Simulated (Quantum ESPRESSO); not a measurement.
# Counting the atoms in a cell of TiAu₄

TiAu₄ (space group I4/m, No. 87), a = 6.378 Å and c = 3.950 Å. This is the relaxed structure, by PBEsol with D3(BJ) dispersion in Quantum ESPRESSO.

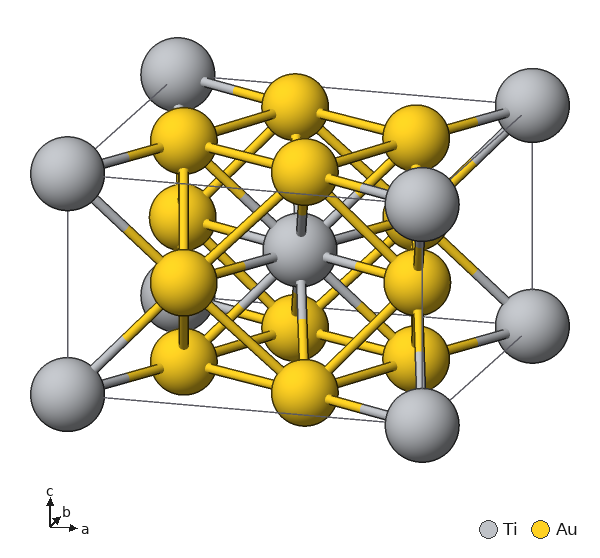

The picture shows more atoms than one cell owns: a corner is shared by eight cells, an edge by four and a face by two. That gives:

| element | place | drawn | share of each | atoms |
| --- | --- | --- | --- | --- |
| Ti | at a corner | 8 | 1/8 | 1 |
| Ti | inside | 1 | 1 | 1 |
| Au | on a face | 8 | 1/2 | 4 |
| Au | inside | 4 | 1 | 4 |

So the cell holds 2 Ti and 8 Au, which is two formula units of TiAu₄.

Its volume is 160.70 Å³ and the atoms in it weigh 1671.47 u, so the density is 1671.47 × 1.6605 / 160.70 = 17.27 g/cm³.

Whether TiAu₄ takes this structure at room conditions isn't tested here.

Cost of the run (Quantum ESPRESSO's pw.x, cell relaxation, PBEsol+D3(BJ), TiAu4, 5 atoms, k-mesh 6×6×6, cutoff 612.3 eV): 5.5 min of wall time on 4 MPI ranks of Arm Neoverse V2, shared host.

[This study's Quantum ESPRESSO runs used version 7.5.]
